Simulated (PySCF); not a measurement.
Single-point calculation, with input and output: C2H3Al

System: C2H3Al.
Method: r2SCAN50/STO-3G, RKS, sfX2C (PySCF 2.14.0).

The geometry comes from this level: PBE0-D4/def2-TZVP.

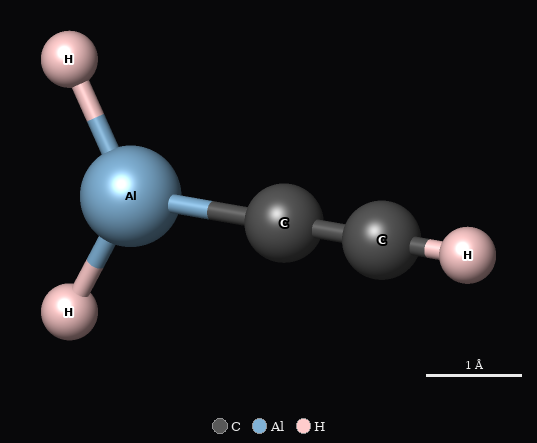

The input geometry (ball-and-stick view, seen at a tilt). Sticks mark near contacts.

The input (run.py)
```python
from pyscf import gto, dft

molecule = gto.Mole()
molecule.atom = '''
C       -0.792800      -1.637600      -0.298100
C       -0.266100      -0.564200      -0.106200
Al       0.564800       1.124200       0.195000
H       -1.257000      -2.583100      -0.467400
H        1.356700       1.804700      -0.990500
H        0.436600       1.792000       1.621000
'''
molecule.spin = 0
molecule.cart = True
molecule.charge = 0
molecule.verbose = 4
molecule.basis = 'sto-3g'
molecule.max_memory = 1860
molecule.build()

mf = dft.RKS(molecule)
mf.xc = 'r2scan50'
mf = mf.sfx2c1e()
mf = mf.density_fit(auxbasis='cc-pvdz-jkfit')
mf.kernel()

e_final = mf.e_tot
print('Final energy', e_final)
mf.analyze()
```

Machine: 1 thread of Intel Xeon @ 2.50GHz (Skylake/Cascade Lake), 189 GiB of memory available, shared host.

Launched with:
```bash
OMP_NUM_THREADS=1 python run.py
```

Log
```
PySCF version 2.14.0

[INPUT] num. atoms = 6
[INPUT] num. electrons = 28
[INPUT] charge = 0
[INPUT] spin (= nelec alpha-beta = 2S) = 0
[INPUT] symmetry False subgroup None
[INPUT] Mole.unit = angstrom
[INPUT] Cartesian GTO integrals (6d 10f)
[INPUT] Symbol           X                Y                Z      unit          X                Y                Z       unit  Magmom
[INPUT]  1 C     -0.792800000000  -1.637600000000  -0.298100000000 AA   -1.498174871555  -3.094615501588  -0.563327357733 Bohr   0.0
[INPUT]  2 C     -0.266100000000  -0.564200000000  -0.106200000000 AA   -0.502856121747  -1.066183479480  -0.200688914429 Bohr   0.0
[INPUT]  3 Al     0.564800000000   1.124200000000   0.195000000000 AA    1.067317315154   2.124430109236   0.368496594290 Bohr   0.0
[INPUT]  4 H     -1.257000000000  -2.583100000000  -0.467400000000 AA   -2.375385738578  -4.881351552364  -0.883257990622 Bohr   0.0
[INPUT]  5 H      1.356700000000   1.804700000000  -0.990500000000 AA    2.563791433197   3.410388737003  -1.871773726382 Bohr   0.0
[INPUT]  6 H      0.436600000000   1.792000000000   1.621000000000 AA    0.825054425985   3.386389215221   3.063246047920 Bohr   0.0

nuclear repulsion = 69.4104622156585
number of shells = 14
number of NR pGTOs = 66
number of NR cGTOs = 22
basis = sto-3g
ecp = {}

******** <class 'pyscf.df.df_jk.DFsfX2C1eRKS'> ********
method = DFsfX2C1eRKS
initial guess = minao
damping factor = 0
level_shift factor = 0
DIIS = <class 'pyscf.scf.diis.CDIIS'>
diis_start_cycle = 1
diis_space = 8
diis_damp = 0
SCF conv_tol = 1e-09
SCF conv_tol_grad = None
SCF max_cycles = 50
direct_scf = False
XC library pyscf.dft.libxc version 7.0.0
    S. Lehtola, C. Steigemann, M. J.T. Oliveira, and M. A.L. Marques.,  SoftwareX 7, 1–5 (2018)
XC functionals = r2scan50
radial grids:
    Treutler-Ahlrichs [JCP 102, 346 (1995); DOI:10.1063/1.469408] (M4) radial grids

becke partition: Becke, JCP 88, 2547 (1988); DOI:10.1063/1.454033
pruning grids: <function nwchem_prune>
grids dens level: 3
symmetrized grids: False
atomic radii adjust function: <function treutler_atomic_radii_adjust>
small_rho_cutoff = 0

******** <class 'pyscf.x2c.sfx2c1e.SpinFreeX2CHelper'> ********
approx = 1e
xuncontract = 1
Set gradient conv threshold to 3.16228e-05
Initial guess from minao.
tot grids = 76840
******** <class 'pyscf.df.df.DF'> ********
auxbasis = cc-pvdz-jkfit
init E= -316.675913042936
  HOMO = -0.311001483055745  LUMO = 0.0331287961121788  gap/eV = 9.36426
cycle= 1 E= -316.732857859218  delta_E= -0.0569  |g|= 0.279  |ddm|= 3.07
  HOMO = -0.220734709792498  LUMO = 0.156476088482744  gap/eV = 10.26443
cycle= 2 E= -316.737210295111  delta_E= -0.00435  |g|= 0.303  |ddm|= 0.695
  HOMO = -0.233936388195464  LUMO = 0.154447376922128  gap/eV = 10.56846
cycle= 3 E= -316.760349696552  delta_E= -0.0231  |g|= 0.0801  |ddm|= 0.361
  HOMO = -0.244978546858121  LUMO = 0.161574467879675  gap/eV = 11.06287
cycle= 4 E= -316.762219283646  delta_E= -0.00187  |g|= 0.00832  |ddm|= 0.0912
  HOMO = -0.244035431439704  LUMO = 0.160651627585169  gap/eV = 11.01210
cycle= 5 E= -316.762242351656  delta_E= -2.31e-05  |g|= 0.000585  |ddm|= 0.014
  HOMO = -0.243751537426478  LUMO = 0.160837640384431  gap/eV = 11.00943
cycle= 6 E= -316.762242546349  delta_E= -1.95e-07  |g|= 0.000176  |ddm|= 0.00136
  HOMO = -0.243800273025342  LUMO = 0.160821732857498  gap/eV = 11.01033
cycle= 7 E= -316.76224257113  delta_E= -2.48e-08  |g|= 4.03e-05  |ddm|= 0.000434
  HOMO = -0.243794715794314  LUMO = 0.160827676705328  gap/eV = 11.01034
cycle= 8 E= -316.762242573629  delta_E= -2.5e-09  |g|= 1.15e-05  |ddm|= 0.000169
  HOMO = -0.243795996464154  LUMO = 0.160826615491231  gap/eV = 11.01034
cycle= 9 E= -316.762242573709  delta_E= -8.02e-11  |g|= 1.41e-06  |ddm|= 3.02e-05
  HOMO = -0.243796088157073  LUMO = 0.160826873710061  gap/eV = 11.01035
Extra cycle  E= -316.762242573709  delta_E= 5.12e-13  |g|= 2e-06  |ddm|= 3.41e-06
converged SCF energy = -316.762242573709
Final energy -316.7622425737088
**** SCF Summaries ****
Total Energy =                        -316.762242573708818
Nuclear Repulsion Energy =              69.410462215658541
One-electron Energy =                 -576.721595122674444
Two-electron Energy =                  190.548890333307071
Two-electron Coulomb Energy =          221.185485002570715
DFT Exchange-Correlation Energy =      -30.636594669263637
HOMO-LUMO gap [eV] =                    11.010351607922328
**** MO energy ****
MO #1   energy= -56.6029045351775  occ= 2
MO #2   energy= -10.3716220362984  occ= 2
MO #3   energy= -10.325818337548   occ= 2
MO #4   energy= -4.35936026386961  occ= 2
MO #5   energy= -2.69806074198983  occ= 2
MO #6   energy= -2.69233906850682  occ= 2
MO #7   energy= -2.69140340020503  occ= 2
MO #8   energy= -0.77238053560116  occ= 2
MO #9   energy= -0.555037654115191 occ= 2
MO #10  energy= -0.447816435362324 occ= 2
MO #11  energy= -0.32482165371687  occ= 2
MO #12  energy= -0.296083973157403 occ= 2
MO #13  energy= -0.254606948785738 occ= 2
MO #14  energy= -0.243796088157073 occ= 2
MO #15  energy= 0.160826873710061  occ= 0
MO #16  energy= 0.269082678368938  occ= 0
MO #17  energy= 0.298556683402851  occ= 0
MO #18  energy= 0.330500799087222  occ= 0
MO #19  energy= 0.462849503659012  occ= 0
MO #20  energy= 0.552658164065626  occ= 0
MO #21  energy= 0.574922625686584  occ= 0
MO #22  energy= 1.22623198394333   occ= 0
 ** Mulliken pop on meta-lowdin orthogonal AOs  **
 ** Mulliken pop  **
pop of  0  C 1s           1.99984
pop of  0  C 2s           1.06833
pop of  0  C 2px          1.00112
pop of  0  C 2py          1.02739
pop of  0  C 2pz          1.03435
pop of  1  C 1s           1.99982
pop of  1  C 2s           1.21866
pop of  1  C 2px          1.00035
pop of  1  C 2py          1.08290
pop of  1  C 2pz          0.95956
pop of  2 Al 1s           2.00000
pop of  2 Al 2s           2.00000
pop of  2 Al 3s           1.00879
pop of  2 Al 2px          1.99835
pop of  2 Al 2py          1.99806
pop of  2 Al 2pz          1.99796
pop of  2 Al 3px          0.20989
pop of  2 Al 3py          0.45636
pop of  2 Al 3pz          0.61466
pop of  3  H 1s           0.92533
pop of  4  H 1s           1.19914
pop of  5  H 1s           1.19915
 ** Mulliken atomic charges  **
charge of    0C =     -0.13102
charge of    1C =     -0.26128
charge of    2Al =      0.71593
charge of    3H =      0.07467
charge of    4H =     -0.19914
charge of    5H =     -0.19915
Dipole moment(X, Y, Z, Debye):  0.31602,  0.64132,  0.11408
```

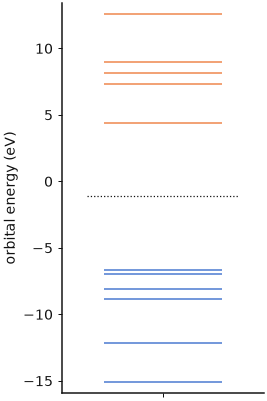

Orbital energies near the frontier; the dotted line parts filled from empty levels, and levels within 0.02 eV of each other stand side by side. Highest filled −6.63 eV, lowest empty 4.38 eV, 11.01 eV apart.

Results in brief

- outcome: converged
- total energy: −316.762243 hartree
- basis functions: 22
- HOMO: −6.63 eV
- LUMO: 4.38 eV
- dipole moment: 0.72 D
- wall time: 6.3 s
- peak memory: 0.19 GiB
